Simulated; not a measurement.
# Relaxation around H on the O site in VO₂F

H on the O site in VO₂F, a crystal with space group Cc: charge state −1, in a supercell of 64 atoms whose total spin moment was set to 2 μB. The atoms were relaxed with PBEsol.

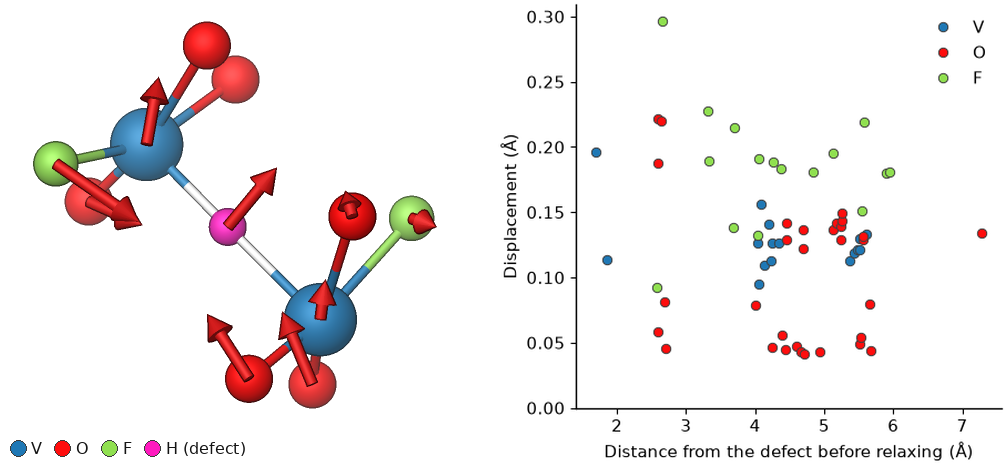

Left: the surroundings of the defect before relaxing, with arrows 5 times as long as the displacements. Right: how far each other atom moves.

The nearest neighbours of the H atom are two V. Some of them move toward it and others away: V from 1.69–1.85 Å to 1.80 Å. Most of their motion is sideways. H itself leaves the site's centre by 0.22 Å. The largest displacement of another atom is 0.30 Å; beyond 5.1 Å, half the shortest distance between a defect and its periodic image, no atom moves by more than 0.22 Å.

Run time: 6.7 min on 4 threads of Arm Neoverse V1, shared host (relaxation of atoms, PBEsol, spin-polarised, V16HO31F16, 64 atoms, charge -1, k-mesh 1×1×1, cutoff 420 eV).
